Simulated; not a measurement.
# Preparing Al2O3 (R-3c) as a host crystal, part 3 of 3

Aim: the runs on the perfect crystal Al2O3 (R-3c) that a defect calculation needs first.

Plane-wave PAW DFT, PBEsol; single point of the host's primitive cell on a dense mesh; PAW set soft_1 (the session's first sound run).

So far: Set-up; Primitive cell on a dense mesh; Self-consistent run; Defect free supercell relaxed from its symmetric sites.

**5. Defect free supercell relaxed from displaced atoms**

This step: plane-wave PAW DFT, PBEsol; relaxation of the defect-free supercell from random displacements, a test of the host's stability; PAW set soft_1.

pristine.rattled/input.yaml

```yaml
crystal:
  lattice:
    - [4.7017057472, 2.7145310788, 8.5451163941]
    - [-4.7017057472, 2.7145310788, 8.5451163941]
    - [0.0, -5.4290621576, 8.5451163941]
  atoms:
    - { symbol: Al, position: [0.3239765989, 0.3239765989, 0.3239765989] }
    - { symbol: Al, position: [0.4260234011, 0.4260234011, 0.4260234011] }
    - { symbol: Al, position: [0.0739765989, 0.0739765989, 0.0739765989] }
    - { symbol: Al, position: [0.1760234011, 0.1760234011, 0.1760234011] }
    - { symbol: O, position: [0.2220841528, 0.0279158472, 0.375] }
    - { symbol: O, position: [0.4720841528, 0.125, 0.2779158472] }
    - { symbol: O, position: [0.0279158472, 0.375, 0.2220841528] }
    - { symbol: O, position: [0.375, 0.2220841528, 0.0279158472] }
    - { symbol: O, position: [0.125, 0.2779158472, 0.4720841528] }
    - { symbol: O, position: [0.2779158472, 0.4720841528, 0.125] }
    - { symbol: Al, position: [0.3239765989, 0.3239765989, 0.8239765989] }
    - { symbol: Al, position: [0.4260234011, 0.4260234011, 0.9260234011] }
    - { symbol: Al, position: [0.0739765989, 0.0739765989, 0.5739765989] }
    - { symbol: Al, position: [0.1760234011, 0.1760234011, 0.6760234011] }
    - { symbol: O, position: [0.2220841528, 0.0279158472, 0.875] }
    - { symbol: O, position: [0.4720841528, 0.125, 0.7779158473] }
    - { symbol: O, position: [0.0279158472, 0.375, 0.7220841528] }
    - { symbol: O, position: [0.375, 0.2220841528, 0.5279158472] }
    - { symbol: O, position: [0.125, 0.2779158472, 0.9720841528] }
    - { symbol: O, position: [0.2779158472, 0.4720841528, 0.625] }
    - { symbol: Al, position: [0.3239765989, 0.8239765989, 0.3239765989] }
    - { symbol: Al, position: [0.4260234011, 0.9260234011, 0.4260234011] }
    - { symbol: Al, position: [0.0739765989, 0.5739765989, 0.0739765989] }
    - { symbol: Al, position: [0.1760234011, 0.6760234011, 0.1760234011] }
    - { symbol: O, position: [0.2220841528, 0.5279158472, 0.375] }
    - { symbol: O, position: [0.4720841528, 0.625, 0.2779158472] }
    - { symbol: O, position: [0.0279158472, 0.875, 0.2220841528] }
    - { symbol: O, position: [0.375, 0.7220841528, 0.0279158472] }
    - { symbol: O, position: [0.125, 0.7779158473, 0.4720841528] }
    - { symbol: O, position: [0.2779158472, 0.9720841528, 0.125] }
    - { symbol: Al, position: [0.3239765989, 0.8239765989, 0.8239765989] }
    - { symbol: Al, position: [0.4260234011, 0.9260234011, 0.9260234011] }
    - { symbol: Al, position: [0.0739765989, 0.5739765989, 0.5739765989] }
    - { symbol: Al, position: [0.1760234011, 0.6760234011, 0.6760234011] }
    - { symbol: O, position: [0.2220841528, 0.5279158472, 0.875] }
    - { symbol: O, position: [0.4720841528, 0.625, 0.7779158473] }
    - { symbol: O, position: [0.0279158472, 0.875, 0.7220841528] }
    - { symbol: O, position: [0.375, 0.7220841528, 0.5279158472] }
    - { symbol: O, position: [0.125, 0.7779158473, 0.9720841528] }
    - { symbol: O, position: [0.2779158472, 0.9720841528, 0.625] }
    - { symbol: Al, position: [0.8239765989, 0.3239765989, 0.3239765989] }
    - { symbol: Al, position: [0.9260234011, 0.4260234011, 0.4260234011] }
    - { symbol: Al, position: [0.5739765989, 0.0739765989, 0.0739765989] }
    - { symbol: Al, position: [0.6760234011, 0.1760234011, 0.1760234011] }
    - { symbol: O, position: [0.7220841528, 0.0279158472, 0.375] }
    - { symbol: O, position: [0.9720841528, 0.125, 0.2779158472] }
    - { symbol: O, position: [0.5279158472, 0.375, 0.2220841528] }
    - { symbol: O, position: [0.875, 0.2220841528, 0.0279158472] }
    - { symbol: O, position: [0.625, 0.2779158472, 0.4720841528] }
    - { symbol: O, position: [0.7779158473, 0.4720841528, 0.125] }
    - { symbol: Al, position: [0.8239765989, 0.3239765989, 0.8239765989] }
    - { symbol: Al, position: [0.9260234011, 0.4260234011, 0.9260234011] }
    - { symbol: Al, position: [0.5739765989, 0.0739765989, 0.5739765989] }
    - { symbol: Al, position: [0.6760234011, 0.1760234011, 0.6760234011] }
    - { symbol: O, position: [0.7220841528, 0.0279158472, 0.875] }
    - { symbol: O, position: [0.9720841528, 0.125, 0.7779158473] }
    - { symbol: O, position: [0.5279158472, 0.375, 0.7220841528] }
    - { symbol: O, position: [0.875, 0.2220841528, 0.5279158472] }
    - { symbol: O, position: [0.625, 0.2779158472, 0.9720841528] }
    - { symbol: O, position: [0.7779158473, 0.4720841528, 0.625] }
    - { symbol: Al, position: [0.8239765989, 0.8239765989, 0.3239765989] }
    - { symbol: Al, position: [0.9260234011, 0.9260234011, 0.4260234011] }
    - { symbol: Al, position: [0.5739765989, 0.5739765989, 0.0739765989] }
    - { symbol: Al, position: [0.6760234011, 0.6760234011, 0.1760234011] }
    - { symbol: O, position: [0.7220841528, 0.5279158472, 0.375] }
    - { symbol: O, position: [0.9720841528, 0.625, 0.2779158472] }
    - { symbol: O, position: [0.5279158472, 0.875, 0.2220841528] }
    - { symbol: O, position: [0.875, 0.7220841528, 0.0279158472] }
    - { symbol: O, position: [0.625, 0.7779158473, 0.4720841528] }
    - { symbol: O, position: [0.7779158473, 0.9720841528, 0.125] }
    - { symbol: Al, position: [0.8239765989, 0.8239765989, 0.8239765989] }
    - { symbol: Al, position: [0.9260234011, 0.9260234011, 0.9260234011] }
    - { symbol: Al, position: [0.5739765989, 0.5739765989, 0.5739765989] }
    - { symbol: Al, position: [0.6760234011, 0.6760234011, 0.6760234011] }
    - { symbol: O, position: [0.7220841528, 0.5279158472, 0.875] }
    - { symbol: O, position: [0.9720841528, 0.625, 0.7779158473] }
    - { symbol: O, position: [0.5279158472, 0.875, 0.7220841528] }
    - { symbol: O, position: [0.875, 0.7220841528, 0.5279158472] }
    - { symbol: O, position: [0.625, 0.7779158473, 0.9720841528] }
    - { symbol: O, position: [0.7779158473, 0.9720841528, 0.625] }
basis:
  ecutwfc: 420
  xc_grid: 2
hamiltonian:
  xc: pbesol
  pseudopotentials: { kind: paw, paw: { folder: soft_1 }, xc_functional: pbe }
kpoints:
  mp_grid: { grid: [1, 1, 1], shift: [0.25, 0.25, 0.25] }
scf:
  occupations: { method: fermi_dirac, width: 0.01 }
  max_iter: 80
output:
  forces: true
relax:
  f_tol: 0.01
  max_steps: 120
  random_displacement: { amplitude: 0.08, seed: 603 }
checkpoint:
  write: "../pristine.rattled.run"
  compress: false
  write_wavefunctions: false
  write_every: 100000
```

The run is started by

```console
$ dft run input.yaml --threads 4 --pin off --max-ram 7536MiB --backend cpu --events-out ev --progress --plain --runs-dir out
```

Numbers of over 12 decimals in the logs are rounded to 6 here.

The log of the run:

```text
[...]
Crystal: 80 atoms, lattice volume = 654.364 Å³
Basis set: ecut = 420 eV, 12761 PW (Γ), exchange–correlation on 144×144×144 points (8 copies of the dense FFT grid, shifted against one another)
Bands: 272, of which v1, the nominal top of the filled ones, is band 192 counted from 1 (191 counted from 0)
Symmetry: 1 space group operations
k-points: 1
[...]
SCF iter   1: F=—  HF=-43853.480756 eV  |F-HF|=—  |Δ(HF+E_count)|=         —  Δρ=1.27e-1  dr2=9.82e1  ethr=3.10e-3  ⟨swp⟩=6.0  Hψ=1164  notcnv=0  defer=63
[...]
SCF iter   9: F=-43824.388560 eV  HF=-43824.388560 eV  |F-HF|=6.79e-9  |Δ(HF+E_count)|=   6.91e-7  Δρ=5.18e-6  dr2=9.90e-8  ethr=6.51e-10  ⟨swp⟩=4.0  Hψ=771  notcnv=0
SCF 1 converged in 9 iterations: F = -43824.388560 eV  dr2 = 9.90e-8
[...]
relax step   1: F+E_penalty+E_count = -43824.38856049 eV  Δ(F+E_penalty+E_count) = +0.000e0 eV  max|allowed force component| = 2.927e0 eV/Å  Δτ_max = 0.0000 Å  (9 SCF iters, dr2 threshold 2.50e-6 eV, accepted)
[...]
relax step   2: F+E_penalty+E_count = -43827.67870119 eV  Δ(F+E_penalty+E_count) = -3.290e0 eV  max|allowed force component| = 2.008e0 eV/Å  Δτ_max = 0.0612 Å  (6 SCF iters, dr2 threshold 1.00e-4 eV, accepted)
relax step   3: F+E_penalty+E_count = -43829.77064424 eV  Δ(F+E_penalty+E_count) = -2.092e0 eV  max|allowed force component| = 1.679e-2 eV/Å  Δτ_max = 0.0773 Å  (6 SCF iters, dr2 threshold 1.00e-4 eV, accepted)
relax step   4: F+E_penalty+E_count = -43829.77064848 eV  Δ(F+E_penalty+E_count) = -4.241e-6 eV  max|allowed force component| = 1.673e-2 eV/Å  Δτ_max = 0.0000 Å  (4 SCF iters, accepted)
SCF iter   1: F=—  HF=-43829.770505 eV  |F-HF|=—  |Δ(HF+E_count)|=         —  Δρ=1.53e-4  dr2=1.22e-4  ethr=6.71e-7  ⟨swp⟩=2.0  Hψ=516  notcnv=0  defer=73
[...]
SCF iter   5: F=-43829.770930 eV  HF=-43829.770930 eV  |F-HF|=3.73e-9  |Δ(HF+E_count)|=   1.05e-8  Δρ=1.22e-6  dr2=7.24e-9  ethr=2.60e-11  ⟨swp⟩=4.0  Hψ=701  notcnv=0
SCF 5 converged in 5 iterations: F = -43829.770930 eV  dr2 = 7.24e-9
relax step   5: F+E_penalty+E_count = -43829.77093005 eV  Δ(F+E_penalty+E_count) = -2.816e-4 eV  max|allowed force component| = 3.870e-4 eV/Å  Δτ_max = 0.0019 Å  (5 SCF iters, accepted)
SCF converged after 5 iterations
Free energy (F): -43829.770930 eV
[...]
Internal energy: -43829.770930 eV  (E = F + TS)
E sigma→0 (E₀):  -43829.770930 eV
Fermi energy:    11.526001 eV
[...]
--- Forces (eV/Å), atoms counted from 1 ---
  atom   1  Al     0.00003189    -0.00013005     0.00033192
  atom   2  Al    -0.00005687     0.00022317    -0.00005764
  atom   3  Al    -0.00006513     0.00013599    -0.00008366
  atom   4  Al     0.00014141    -0.00003582    -0.00022373
  atom   5  O     -0.00019925    -0.00005508     0.00002751
  atom   6  O      0.00005356     0.00007922     0.00012950
  atom   7  O      0.00011902     0.00021990    -0.00009817
  atom   8  O     -0.00002823    -0.00007543     0.00014056
  atom   9  O     -0.00020483    -0.00001986     0.00007843
  atom  10  O     -0.00002372    -0.00006110     0.00025027
  atom  11  Al     0.00023198    -0.00004436    -0.00003169
  atom  12  Al    -0.00012227     0.00006029    -0.00028005
  atom  13  Al     0.00015846     0.00038694    -0.00021067
  atom  14  Al    -0.00004577     0.00001844     0.00027789
  atom  15  O     -0.00004933    -0.00018300    -0.00005360
  atom  16  O      0.00009398    -0.00003020     0.00003182
  atom  17  O      0.00009772    -0.00004489     0.00000329
  atom  18  O     -0.00012197     0.00004909     0.00009103
  atom  19  O     -0.00006098     0.00008445     0.00007583
  atom  20  O     -0.00004721    -0.00002511     0.00013076
  atom  21  Al    -0.00016916     0.00006877    -0.00032133
  atom  22  Al    -0.00001802     0.00018872    -0.00020071
  atom  23  Al    -0.00010978    -0.00008023    -0.00004026
  atom  24  Al    -0.00007944    -0.00005308     0.00009611
  atom  25  O     -0.00015810     0.00006615     0.00025390
  atom  26  O     -0.00003363     0.00019464     0.00015956
  atom  27  O     -0.00003515     0.00004188    -0.00006640
  atom  28  O      0.00009449     0.00004074     0.00012194
  atom  29  O     -0.00014847     0.00007926     0.00008973
  atom  30  O     -0.00013049    -0.00016108     0.00009465
  atom  31  Al    -0.00023275    -0.00006166     0.00008497
  atom  32  Al     0.00015845    -0.00009319    -0.00005948
  atom  33  Al    -0.00008875     0.00022745    -0.00003360
  atom  34  Al     0.00007676     0.00001251    -0.00003989
  atom  35  O     -0.00014162    -0.00003871     0.00018072
  atom  36  O      0.00014279    -0.00004920    -0.00005412
  atom  37  O     -0.00001320    -0.00028552     0.00027541
  atom  38  O      0.00014145     0.00014317     0.00007197
  atom  39  O     -0.00000289    -0.00006923     0.00018348
  atom  40  O     -0.00008401    -0.00006998     0.00006970
[...]
atom  69  O      0.00022119     0.00007571     0.00000987
  atom  70  O     -0.00000266     0.00014516    -0.00006594
  atom  71  Al     0.00001121     0.00001105    -0.00018115
  atom  72  Al     0.00007373    -0.00014638    -0.00011323
  atom  73  Al     0.00005017    -0.00001461    -0.00001706
  atom  74  Al     0.00004873     0.00023306    -0.00029509
  atom  75  O      0.00015459     0.00014951    -0.00028199
  atom  76  O     -0.00010148    -0.00030267    -0.00003051
  atom  77  O      0.00023009    -0.00004922    -0.00017955
  atom  78  O      0.00001828    -0.00014753    -0.00003360
  atom  79  O     -0.00000023    -0.00000190     0.00000940
  atom  80  O      0.00007174    -0.00003928    -0.00001420
  max |Σ_I F_I| component: 4.80e-6 eV/Å
--- Relaxed structure (5 steps of the walk, 5 accepted, 0 SCFs on fresh bases) ---
  F+E_penalty+E_count = -43829.77093005 eV   max|allowed force component| = 3.870e-4 eV/Å
  atoms:
    - { symbol: Al, position: [0.324195, 0.324509, 0.322704] }
    - { symbol: Al, position: [0.426117, 0.426431, 0.424631] }
    - { symbol: Al, position: [0.074199, 0.074509, 0.072707] }
    - { symbol: Al, position: [0.176119, 0.176435, 0.174630] }
    - { symbol: O, position: [0.221951, 0.028678, 0.373669] }
    - { symbol: O, position: [0.471949, 0.125471, 0.276873] }
    - { symbol: O, position: [0.028363, 0.375473, 0.220464] }
    - { symbol: O, position: [0.375159, 0.222265, 0.026873] }
    - { symbol: O, position: [0.125158, 0.278677, 0.470460] }
    - { symbol: O, position: [0.278364, 0.472264, 0.123666] }
    - { symbol: Al, position: [0.324194, 0.324514, 0.822706] }
    - { symbol: Al, position: [0.426122, 0.426433, 0.924628] }
    - { symbol: Al, position: [0.074194, 0.074511, 0.572709] }
    - { symbol: Al, position: [0.176119, 0.176432, 0.674628] }
    - { symbol: O, position: [0.221951, 0.028681, 0.873666] }
    - { symbol: O, position: [0.471949, 0.125476, 0.776874] }
    - { symbol: O, position: [0.028363, 0.375471, 0.720461] }
    - { symbol: O, position: [0.375159, 0.222261, 0.526874] }
    - { symbol: O, position: [0.125157, 0.278679, 0.970463] }
    - { symbol: O, position: [0.278363, 0.472263, 0.623668] }
    - { symbol: Al, position: [0.324199, 0.824509, 0.322708] }
    - { symbol: Al, position: [0.426117, 0.926433, 0.424632] }
    - { symbol: Al, position: [0.074198, 0.574511, 0.072705] }
    - { symbol: Al, position: [0.176118, 0.676433, 0.174629] }
    - { symbol: O, position: [0.221949, 0.528674, 0.373669] }
    - { symbol: O, position: [0.471948, 0.625469, 0.276878] }
    - { symbol: O, position: [0.028366, 0.875472, 0.220461] }
    - { symbol: O, position: [0.375156, 0.722266, 0.026875] }
    - { symbol: O, position: [0.125160, 0.778676, 0.470459] }
    - { symbol: O, position: [0.278367, 0.972264, 0.123667] }
    - { symbol: Al, position: [0.324197, 0.824511, 0.822707] }
    - { symbol: Al, position: [0.426119, 0.926437, 0.924628] }
    - { symbol: Al, position: [0.074196, 0.574508, 0.572708] }
    - { symbol: Al, position: [0.176117, 0.676434, 0.674628] }
    - { symbol: O, position: [0.221950, 0.528678, 0.873666] }
    - { symbol: O, position: [0.471950, 0.625473, 0.776877] }
    - { symbol: O, position: [0.028363, 0.875473, 0.720457] }
    - { symbol: O, position: [0.375155, 0.722265, 0.526878] }
    - { symbol: O, position: [0.125158, 0.778679, 0.970458] }
    - { symbol: O, position: [0.278364, 0.972264, 0.623669] }
    - { symbol: Al, position: [0.824197, 0.324510, 0.322710] }
    - { symbol: Al, position: [0.926117, 0.426437, 0.424630] }
    - { symbol: Al, position: [0.574196, 0.074509, 0.072707] }
    - { symbol: Al, position: [0.676120, 0.176434, 0.174627] }
    - { symbol: O, position: [0.721950, 0.028680, 0.373666] }
    - { symbol: O, position: [0.971951, 0.125472, 0.276876] }
    - { symbol: O, position: [0.528363, 0.375471, 0.220459] }
    - { symbol: O, position: [0.875160, 0.222262, 0.026875] }
    - { symbol: O, position: [0.625156, 0.278681, 0.470460] }
    - { symbol: O, position: [0.778364, 0.472264, 0.123672] }
    - { symbol: Al, position: [0.824196, 0.324510, 0.822707] }
    - { symbol: Al, position: [0.926118, 0.426432, 0.924633] }
    - { symbol: Al, position: [0.574199, 0.074513, 0.572704] }
    - { symbol: Al, position: [0.676116, 0.176437, 0.674631] }
    - { symbol: O, position: [0.721949, 0.028681, 0.873667] }
    - { symbol: O, position: [0.971950, 0.125471, 0.776875] }
    - { symbol: O, position: [0.528364, 0.375477, 0.720459] }
    - { symbol: O, position: [0.875156, 0.222266, 0.526877] }
    - { symbol: O, position: [0.625159, 0.278679, 0.970460] }
    - { symbol: O, position: [0.778364, 0.472267, 0.623669] }
    - { symbol: Al, position: [0.824195, 0.824514, 0.322707] }
    - { symbol: Al, position: [0.926122, 0.926434, 0.424628] }
    - { symbol: Al, position: [0.574193, 0.574512, 0.072709] }
    - { symbol: Al, position: [0.676122, 0.676432, 0.174630] }
    - { symbol: O, position: [0.721948, 0.528681, 0.373671] }
    - { symbol: O, position: [0.971950, 0.625475, 0.276875] }
    - { symbol: O, position: [0.528365, 0.875469, 0.220463] }
    - { symbol: O, position: [0.875159, 0.722265, 0.026874] }
    - { symbol: O, position: [0.625155, 0.778682, 0.470464] }
    - { symbol: O, position: [0.778364, 0.972264, 0.123668] }
    - { symbol: Al, position: [0.824196, 0.824512, 0.822706] }
    - { symbol: Al, position: [0.926119, 0.926434, 0.924629] }
    - { symbol: Al, position: [0.574195, 0.574515, 0.572708] }
    - { symbol: Al, position: [0.676119, 0.676435, 0.674634] }
    - { symbol: O, position: [0.721949, 0.528680, 0.873672] }
    - { symbol: O, position: [0.971951, 0.625472, 0.776874] }
    - { symbol: O, position: [0.528365, 0.875475, 0.720462] }
    - { symbol: O, position: [0.875157, 0.722267, 0.526875] }
    - { symbol: O, position: [0.625157, 0.778680, 0.970462] }
    - { symbol: O, position: [0.778365, 0.972267, 0.623666] }
```

It took 36 s on 4 threads of Arm Neoverse V1, shared host; peak memory 1.3 GiB.

Relaxation path:

| step | energy less that of the first step (eV) | largest force component (eV/Å) |
| --- | --- | --- |
| 1 | 0.0000 | 2.9269 |
| 2 | -3.2901 | 2.0080 |
| 3 | -5.3821 | 0.0168 |
| 4 | -5.3821 | 0.0167 |
| 5 | -5.3824 | 0.0004 |

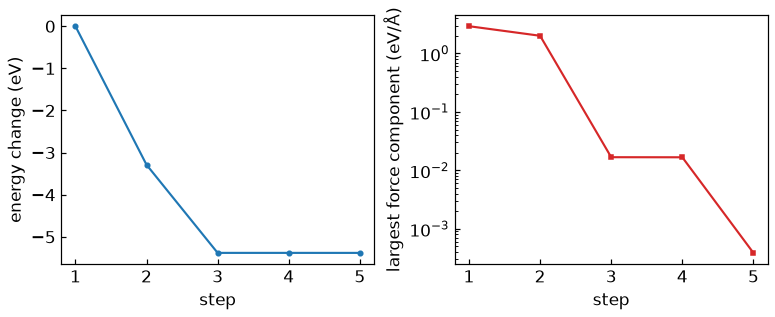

Energy and largest force along the relaxation.

The relaxation ends 67 meV an atom lower than the displaced start, with a largest force component of 3.9e-4 eV/Å.

**6. Results**

| Item | Value |
| --- | --- |
| supercell relaxed in its symmetry less the displaced and relaxed one | 0.000 eV |
| energy an atom at one point at (¼, ¼, ¼) less that on the dense mesh | 0.004 eV |

What this shows: Step 5: The energy fell by 5.382 eV from the randomly displaced start; the atoms end within 0.005 Å of the sites as typed, once the mean shift is taken out. The displaced cell ends within 0.01 eV of the symmetric one relaxed in its symmetry, so no lower structure shows in this supercell. All at zero temperature.

[Logs are printed without paths, hosts, clocks, repeated set-up lines and the standing remarks that a program may print on its own settings, such as how far it seeks lower states.]

[Hosts, paths, dates, database ids (printed as entryN), source tags and the programs' standing remarks are cut or masked in the printed files.]

[Runs of the host that timed out are not shown.]

[For some hosts the program warned that the k-mesh of the response run may be too coarse for force constants and the static dielectric constant; such warnings are not always shown.]
